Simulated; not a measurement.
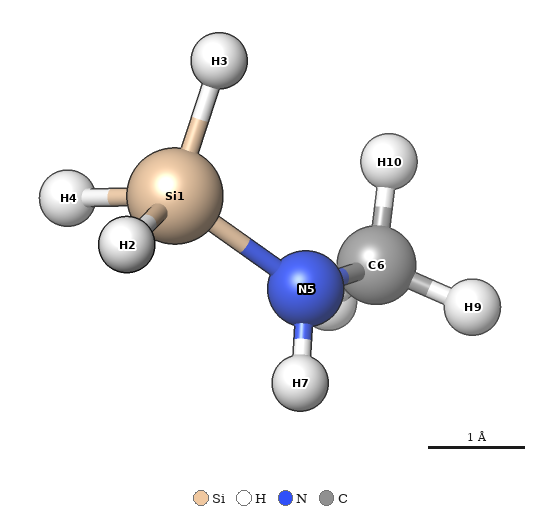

Fig. 1: The structure as given in the input (ball-and-stick view, seen at a tilt; atoms are numbered from 1 in the order of the input). Bond lengths as drawn: C–H 1.09 to 1.10 Å, C–N 1.45 Å, H–N 1.01 Å, H–Si 1.48 to 1.49 Å and N–Si 1.73 Å.

**Geometry relaxation, with input and output: CH7NSi**

CH7NSi, computed with RKS PBE0-D4/def2-TZVP.

Figures and captions count atoms from 1; the log counts them from 0 in places.

**Input**
```yaml
crystal:
  periodic: [false, false, false]
  atoms:
    - {symbol: Si, position_ang: [-1.289005, 0.013839, -1.054462]}
    - {symbol: H, position_ang: [-1.363339, -1.122736, -2.005509]}
    - {symbol: H, position_ang: [-2.039789, -0.283124, 0.193996]}
    - {symbol: H, position_ang: [-1.924098, 1.210983, -1.681911]}
    - {symbol: N, position_ang: [0.373563, 0.223777, -0.633165]}
    - {symbol: C, position_ang: [0.789250, 1.256559, 0.300581]}
    - {symbol: H, position_ang: [1.043444, 0.073717, -1.373262]}
    - {symbol: H, position_ang: [0.826758, 2.258904, -0.143368]}
    - {symbol: H, position_ang: [1.772465, 1.025805, 0.717985]}
    - {symbol: H, position_ang: [0.087908, 1.290857, 1.138296]}
basis:
  gaussian: {orbitals: def2-TZVP}
hamiltonian: {xc: pbe0, dispersion: d4}
relax: {f_tol: 0.005, max_steps: 200}
```

Hardware: 8 threads of AMD EPYC, 31 GiB of memory available, shared host.

Launched with:
```bash
dft run in.yaml --threads 8 --pin off --events-out ev --progress --plain --max-ram 19148MiB
```

**Output**
```
Functional definition: PBE0
  name "PBE0"
  cite "Adamo & Barone, J. Chem. Phys. 110, 6158 (1999) doi:10.1063/1.478522"
  cite "Perdew, Burke & Ernzerhof, Phys. Rev. Lett. 77, 3865 (1996) doi:10.1103/PhysRevLett.77.3865"
  parent pbe
  parameter a = 0.25
  parameter kappa = 0.804
  parameter beta = 0.06672455060314922
  exchange = (1 - a)*pbe_x(kappa = kappa, mu = beta*pi^2/3) + a*exact_x
  correlation = pbe_c(beta = beta)
911 factors; their error is unknown
mean field evaluation 1: about -10506.9647 eV, gradient 5.7e1 eV
mean field evaluation 2: about -10498.0283 eV, gradient 8.3e1 eV
mean field evaluation 4: about -10513.6272 eV, gradient 4.0e0 eV
mean field evaluation 8: about -10513.6595 eV, gradient 2.5e-2 eV
mean field evaluation 16: about -10513.6889 eV, gradient 6.6e-5 eV
mean field -10513.68889917 eV, -386.3709406103 hartree, gradient 6.6e-5 eV, S^2 0.000000; 0 other end points of the search recorded, 0 dependent functions left out
the calculation of the forces begins
reference -10513.68893103 eV, -386.3709417811 hartree; 17, 17 occupied and 124, 124 virtual orbitals, 911 factors
relax step   1: F+E_penalty+E_count = -10513.81950743 eV  Δ(F+E_penalty+E_count) = +0.000e0 eV  max|allowed force component| = 2.978e-1 eV/Å  Δτ_max = 0.0000 Å  (25 SCF iters, accepted)
these checks for a lower state are left out or cut short: starts, cluster_reference, orbital_swaps, neighbouring_geometries, increment
911 factors; their error is unknown
mean field -10513.69142921 eV, -386.3710335874 hartree, gradient 2.2e-5 eV, S^2 0.000000; 0 other end points of the search recorded, 0 dependent functions left out
the calculation of the forces begins
reference -10513.69146108 eV, -386.3710347586 hartree; 17, 17 occupied and 124, 124 virtual orbitals, 911 factors
relax step   2: F+E_penalty+E_count = -10513.82198057 eV  Δ(F+E_penalty+E_count) = -2.473e-3 eV  max|allowed force component| = 1.442e-1 eV/Å  Δτ_max = 0.0165 Å  (30 SCF iters, accepted)
these checks for a lower state are left out or cut short: starts, cluster_reference, orbital_swaps, neighbouring_geometries, increment
911 factors; their error is unknown
mean field -10513.69300063 eV, -386.3710913360 hartree, gradient 2.2e-5 eV, S^2 0.000000; 0 other end points of the search recorded, 0 dependent functions left out
the calculation of the forces begins
reference -10513.69303251 eV, -386.3710925076 hartree; 17, 17 occupied and 124, 124 virtual orbitals, 911 factors
relax step   3: F+E_penalty+E_count = -10513.82357562 eV  Δ(F+E_penalty+E_count) = -1.595e-3 eV  max|allowed force component| = 6.076e-2 eV/Å  Δτ_max = 0.0164 Å  (30 SCF iters, accepted)
these checks for a lower state are left out or cut short: starts, cluster_reference, orbital_swaps, neighbouring_geometries, increment
911 factors; their error is unknown
mean field evaluation 32: about -10513.6626 eV, gradient 2.0e-2 eV
mean field -10513.69147555 eV, -386.3710352903 hartree, gradient 2.1e-5 eV, S^2 0.000000; 0 other end points of the search recorded, 0 dependent functions left out
the calculation of the forces begins
reference -10513.69150743 eV, -386.3710364620 hartree; 17, 17 occupied and 124, 124 virtual orbitals, 911 factors
relax step   4: F+E_penalty+E_count = -10513.82206848 eV  Δ(F+E_penalty+E_count) = +1.507e-3 eV  max|allowed force component| = 8.857e-2 eV/Å  Δτ_max = 0.0423 Å  (29 SCF iters, rejected (line search))
these checks for a lower state are left out or cut short: starts, cluster_reference, orbital_swaps, neighbouring_geometries, increment
911 factors; their error is unknown
mean field -10513.69390680 eV, -386.3711246373 hartree, gradient 2.1e-5 eV, S^2 0.000000; 0 other end points of the search recorded, 0 dependent functions left out
the calculation of the forces begins
reference -10513.69393870 eV, -386.3711258094 hartree; 17, 17 occupied and 124, 124 virtual orbitals, 911 factors
relax step   5: F+E_penalty+E_count = -10513.82439646 eV  Δ(F+E_penalty+E_count) = -8.208e-4 eV  max|allowed force component| = 2.011e-2 eV/Å  Δτ_max = 0.0205 Å  (30 SCF iters, accepted)
these checks for a lower state are left out or cut short: starts, cluster_reference, orbital_swaps, neighbouring_geometries, increment
911 factors; their error is unknown
mean field -10513.69418635 eV, -386.3711349106 hartree, gradient 2.1e-5 eV, S^2 0.000000; 0 other end points of the search recorded, 0 dependent functions left out
the calculation of the forces begins
reference -10513.69421826 eV, -386.3711360831 hartree; 17, 17 occupied and 124, 124 virtual orbitals, 911 factors
relax step   6: F+E_penalty+E_count = -10513.82460587 eV  Δ(F+E_penalty+E_count) = -2.094e-4 eV  max|allowed force component| = 2.786e-2 eV/Å  Δτ_max = 0.0142 Å  (30 SCF iters, accepted)
these checks for a lower state are left out or cut short: starts, cluster_reference, orbital_swaps, neighbouring_geometries, increment
911 factors; their error is unknown
mean field -10513.69427179 eV, -386.3711380505 hartree, gradient 2.1e-5 eV, S^2 0.000000; 0 other end points of the search recorded, 0 dependent functions left out
the calculation of the forces begins
reference -10513.69430370 eV, -386.3711392230 hartree; 17, 17 occupied and 124, 124 virtual orbitals, 911 factors
relax step   7: F+E_penalty+E_count = -10513.82467492 eV  Δ(F+E_penalty+E_count) = -6.905e-5 eV  max|allowed force component| = 7.550e-3 eV/Å  Δτ_max = 0.0137 Å  (30 SCF iters, accepted)
these checks for a lower state are left out or cut short: starts, cluster_reference, orbital_swaps, neighbouring_geometries, increment
911 factors; their error is unknown
mean field evaluation 64: about -10513.6943 eV, gradient 2.1e-5 eV
mean field -10513.69432410 eV, -386.3711399725 hartree, gradient 2.1e-5 eV, S^2 0.000000; 0 other end points of the search recorded, 0 dependent functions left out
the calculation of the forces begins
reference -10513.69435600 eV, -386.3711411450 hartree; 17, 17 occupied and 124, 124 virtual orbitals, 911 factors
relax step   8: F+E_penalty+E_count = -10513.82468266 eV  Δ(F+E_penalty+E_count) = -7.743e-6 eV  max|allowed force component| = 8.929e-3 eV/Å  Δτ_max = 0.0073 Å  (30 SCF iters, accepted)
these checks for a lower state are left out or cut short: starts, cluster_reference, orbital_swaps, neighbouring_geometries, increment
911 factors; their error is unknown
mean field -10513.69431987 eV, -386.3711398172 hartree, gradient 1.0e-5 eV, S^2 0.000000; 0 other end points of the search recorded, 0 dependent functions left out
the calculation of the forces begins
reference -10513.69435177 eV, -386.3711409897 hartree; 17, 17 occupied and 124, 124 virtual orbitals, 911 factors
relax step   9: F+E_penalty+E_count = -10513.82468793 eV  Δ(F+E_penalty+E_count) = -5.272e-6 eV  max|allowed force component| = 4.026e-3 eV/Å  Δτ_max = 0.0019 Å  (20 SCF iters, accepted)
```

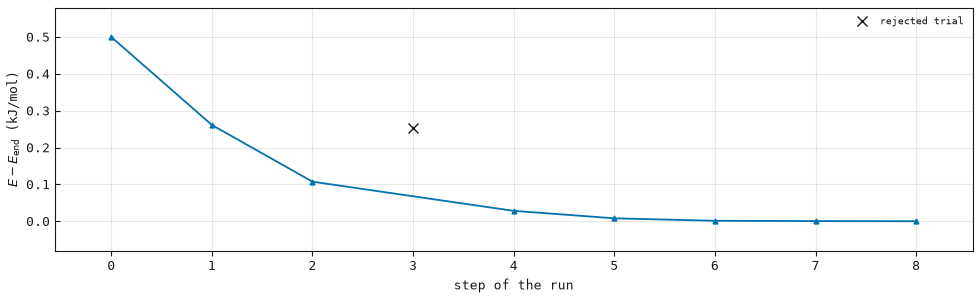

Fig. 2: Progress of the relaxation, step by step (the first geometry is step 0 here and step 1 in the log).

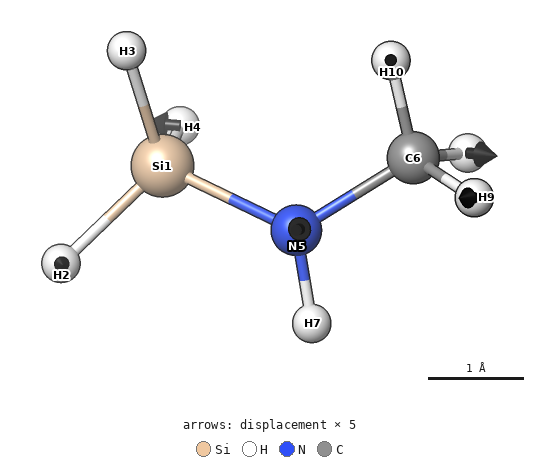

Fig. 3: The starting structure with the displacements as black arrows, magnified 5 times (ball-and-stick view, seen at a tilt). The two geometries are laid on each other by the best rigid fit. The largest move after the best rigid fit is that of H4, 0.076 Å. Largest moves by element: H 0.076 Å, N 0.065 Å, C 0.009 Å, Si 0.004 Å. Distances before and after: Si1–N5 1.728 → 1.716 Å, N5–C6 1.453 → 1.447 Å. Over 8 geometry steps the energy falls by 0.50 kJ/mol. Largest force component: 0.3 eV/Å at the start, 0.004 eV/Å at the end. The line search rejected the trial step at point 3 (counted from 0) and went back. (Atoms are counted from 1 in the order of the input.)

```
911 factors; their error is unknown
mean field -10513.69431987 eV, -386.3711398172 hartree, gradient 9.9e-6 eV, S^2 0.000000; 1 other end points of the search recorded, 0 dependent functions left out
the calculation of the forces begins
reference -10513.69435177 eV, -386.3711409897 hartree; 17, 17 occupied and 124, 124 virtual orbitals, 911 factors
Total energy: -10513.82471984 eV, -386.3759319278 hartree
Atom 0 at    -1.290248     0.017217    -1.056839 Å, force     0.004026    -0.000175     0.001505 eV/Å
Atom 1 at    -1.348793    -1.138522    -1.988902 Å, force    -0.001241     0.000746    -0.000845 eV/Å
Atom 2 at    -2.033527    -0.274923     0.198748 Å, force    -0.001928     0.000870    -0.000413 eV/Å
Atom 3 at    -1.983960     1.172199    -1.706784 Å, force    -0.001434    -0.001252     0.000184 eV/Å
Atom 4 at     0.360018     0.277884    -0.666626 Å, force    -0.000179     0.000331     0.000382 eV/Å
Atom 5 at     0.797090     1.259361     0.302589 Å, force     0.000821    -0.001634    -0.001027 eV/Å
Atom 6 at     1.045049     0.079372    -1.377946 Å, force     0.000311     0.000577     0.000760 eV/Å
Atom 7 at     0.888136     2.274915    -0.105352 Å, force    -0.000271     0.001139    -0.000679 eV/Å
Atom 8 at     1.762846     0.979457     0.732852 Å, force    -0.000038     0.000168     0.000563 eV/Å
Atom 9 at     0.080544     1.301621     1.127441 Å, force    -0.000068    -0.000768    -0.000429 eV/Å
Dipole moment:     0.244860     0.105227    -0.017205 e Å
```

**Trajectory as extended XYZ (Å, eV, eV/Å), 9 frames, from step=1 to step=9**
```
10
Properties=species:S:1:pos:R:3:forces:R:3 step=1 energy=-10513.81951
Si   -1.2890    0.0138   -1.0545    0.2978   0.0182   0.1380
H    -1.3633   -1.1227   -2.0055   -0.0233  -0.0114  -0.0258
H    -2.0398   -0.2831    0.1940   -0.0445   0.0044  -0.0139
H    -1.9241    1.2110   -1.6819   -0.0545   0.0061  -0.0265
N     0.3736    0.2238   -0.6332   -0.1388   0.0766  -0.0576
C     0.7893    1.2566    0.3006   -0.0560  -0.1492  -0.0785
H     1.0434    0.0737   -1.3733   -0.0150  -0.0180   0.0444
H     0.8268    2.2589   -0.1434    0.0193   0.0484   0.0205
H     1.7725    1.0258    0.7180    0.0252   0.0147  -0.0031
H     0.0879    1.2909    1.1383   -0.0102   0.0102   0.0025
10
Properties=species:S:1:pos:R:3:forces:R:3 step=2 energy=-10513.82198
Si   -1.2854    0.0138   -1.0519    0.1442   0.0159   0.0457
H    -1.3646   -1.1224   -2.0048    0.0040  -0.0123  -0.0022
H    -2.0481   -0.2804    0.1905   -0.0007  -0.0025   0.0028
H    -1.9362    1.2008   -1.6868   -0.0120   0.0075  -0.0074
N     0.3742    0.2307   -0.6366   -0.1228   0.0685  -0.0413
C     0.7919    1.2570    0.3006   -0.0224  -0.0864  -0.0346
H     1.0461    0.0720   -1.3722   -0.0062  -0.0173   0.0286
H     0.8339    2.2638   -0.1348    0.0062   0.0165   0.0031
H     1.7753    1.0234    0.7169    0.0097   0.0057   0.0019
H     0.0900    1.2899    1.1382   -0.0001   0.0045   0.0034
10
Properties=species:S:1:pos:R:3:forces:R:3 step=3 energy=-10513.82358
Si   -1.2834    0.0164   -1.0522   -0.0608  -0.0126  -0.0269
H    -1.3587   -1.1263   -1.9994    0.0087   0.0031   0.0052
H    -2.0467   -0.2780    0.1903    0.0082   0.0023   0.0069
H    -1.9479    1.1945   -1.6936    0.0075  -0.0101   0.0059
N     0.3685    0.2439   -0.6444    0.0185   0.0497  -0.0204
C     0.7922    1.2569    0.3003    0.0207  -0.0040   0.0064
H     1.0450    0.0678   -1.3709    0.0039  -0.0081   0.0217
H     0.8433    2.2692   -0.1240   -0.0040  -0.0147  -0.0045
H     1.7748    1.0148    0.7150   -0.0067  -0.0028   0.0036
H     0.0902    1.2893    1.1381    0.0041  -0.0026   0.0020
10
Properties=species:S:1:pos:R:3:forces:R:3 step=4 energy=-10513.82207 accepted=F
Si   -1.2887    0.0215   -1.0523    0.0866  -0.0300  -0.0830
H    -1.3513   -1.1298   -1.9902   -0.0296  -0.0030   0.0127
H    -2.0341   -0.2640    0.2042    0.0209  -0.0061  -0.0050
H    -1.9711    1.1836   -1.6993   -0.0198   0.0105   0.0008
N     0.3662    0.2737   -0.6742    0.0117  -0.0679   0.0841
C     0.7925    1.2544    0.3001   -0.0108   0.0446  -0.0552
H     1.0645    0.0603   -1.3693   -0.0886   0.0102   0.0150
H     0.8530    2.2688   -0.1133    0.0511   0.0654   0.0484
H     1.7673    0.9978    0.7255   -0.0226  -0.0144  -0.0276
H     0.0788    1.2823    1.1280    0.0010  -0.0092   0.0098
10
Properties=species:S:1:pos:R:3:forces:R:3 step=5 energy=-10513.82440
Si   -1.2865    0.0174   -1.0559   -0.0201   0.0001  -0.0067
H    -1.3570   -1.1314   -1.9961    0.0072   0.0043   0.0040
H    -2.0401   -0.2742    0.1936    0.0034  -0.0016   0.0013
H    -1.9637    1.1867   -1.6987    0.0038  -0.0076  -0.0017
N     0.3648    0.2602   -0.6561    0.0133   0.0144  -0.0045
C     0.7935    1.2585    0.3007    0.0115   0.0021   0.0022
H     1.0505    0.0643   -1.3682   -0.0129   0.0017   0.0094
H     0.8559    2.2738   -0.1142   -0.0002  -0.0087  -0.0004
H     1.7716    1.0036    0.7185   -0.0062  -0.0044  -0.0024
H     0.0882    1.2895    1.1358    0.0002  -0.0002  -0.0010
10
Properties=species:S:1:pos:R:3:forces:R:3 step=6 energy=-10513.82461
Si   -1.2892    0.0179   -1.0562    0.0093  -0.0015  -0.0017
H    -1.3505   -1.1333   -1.9937   -0.0016  -0.0005   0.0010
H    -2.0392   -0.2756    0.1952    0.0013   0.0005  -0.0010
H    -1.9737    1.1802   -1.7028   -0.0016  -0.0014  -0.0001
N     0.3618    0.2693   -0.6604   -0.0279   0.0021   0.0125
C     0.7957    1.2595    0.3014   -0.0005  -0.0026   0.0047
H     1.0470    0.0680   -1.3701    0.0147  -0.0023  -0.0158
H     0.8695    2.2749   -0.1103    0.0030   0.0045  -0.0001
H     1.7691    0.9932    0.7228    0.0005  -0.0008   0.0014
H     0.0867    1.2946    1.1332    0.0027   0.0021  -0.0007
10
Properties=species:S:1:pos:R:3:forces:R:3 step=7 energy=-10513.82467
Si   -1.2892    0.0171   -1.0564   -0.0051  -0.0001  -0.0001
H    -1.3509   -1.1371   -1.9901    0.0008   0.0008   0.0003
H    -2.0342   -0.2745    0.1984    0.0007   0.0001  -0.0016
H    -1.9797    1.1751   -1.7046   -0.0009  -0.0019  -0.0007
N     0.3613    0.2742   -0.6649    0.0076   0.0023  -0.0021
C     0.7964    1.2590    0.3019   -0.0035   0.0040   0.0028
H     1.0464    0.0774   -1.3766   -0.0018  -0.0019  -0.0010
H     0.8823    2.2746   -0.1075    0.0005  -0.0047   0.0010
H     1.7638    0.9839    0.7313    0.0016  -0.0014  -0.0017
H     0.0809    1.2990    1.1277    0.0001   0.0028   0.0030
10
Properties=species:S:1:pos:R:3:forces:R:3 step=8 energy=-10513.82468
Si   -1.2899    0.0172   -1.0568   -0.0011  -0.0007  -0.0010
H    -1.3492   -1.1382   -1.9893    0.0017  -0.0012   0.0004
H    -2.0341   -0.2746    0.1984    0.0020  -0.0007   0.0013
H    -1.9854    1.1710   -1.7068    0.0028   0.0023  -0.0001
N     0.3604    0.2782   -0.6669   -0.0089   0.0003   0.0038
C     0.7972    1.2594    0.3028    0.0055   0.0011  -0.0042
H     1.0457    0.0793   -1.3778    0.0001   0.0013   0.0009
H     0.8888    2.2749   -0.1052   -0.0007   0.0012   0.0002
H     1.7630    0.9793    0.7331   -0.0005  -0.0002   0.0014
H     0.0807    1.3021    1.1277   -0.0007  -0.0034  -0.0029
10
Properties=species:S:1:pos:R:3:forces:R:3 step=9 energy=-10513.82469
Si   -1.2902    0.0172   -1.0568    0.0040  -0.0002   0.0015
H    -1.3488   -1.1385   -1.9889   -0.0012   0.0007  -0.0008
H    -2.0335   -0.2749    0.1987   -0.0019   0.0009  -0.0004
H    -1.9840    1.1722   -1.7068   -0.0014  -0.0013   0.0002
N     0.3600    0.2779   -0.6666   -0.0002   0.0003   0.0004
C     0.7971    1.2594    0.3026    0.0008  -0.0016  -0.0010
H     1.0450    0.0794   -1.3779    0.0003   0.0006   0.0008
H     0.8881    2.2749   -0.1054   -0.0003   0.0011  -0.0007
H     1.7628    0.9795    0.7329    0.0000   0.0002   0.0006
H     0.0805    1.3016    1.1274   -0.0001  -0.0008  -0.0004
```

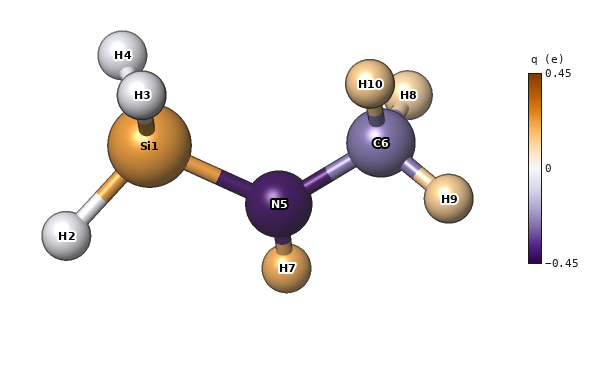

Fig. 4: Mulliken charges, as the colour of each atom (ball-and-stick view, seen at a tilt; atoms are numbered from 1 in the order of the input; Mulliken charges depend strongly on the basis). By element: Si +0.24, H −0.05 to +0.22, N −0.43 and C −0.28 e.

**Key numbers**

- outcome: converged
- total energy: −10513.8247 eV
- mean-field energy: −10513.6944 eV
- dispersion energy: −0.1304 eV
- SCF solution under orbital rotations: stable
- largest force (length of the vector) at the end: 0.004 eV/Å
- dipole moment: 1.28 D
- wall time: 7.5 s (CPU time 43 s)
- peak memory: 0.6 GiB
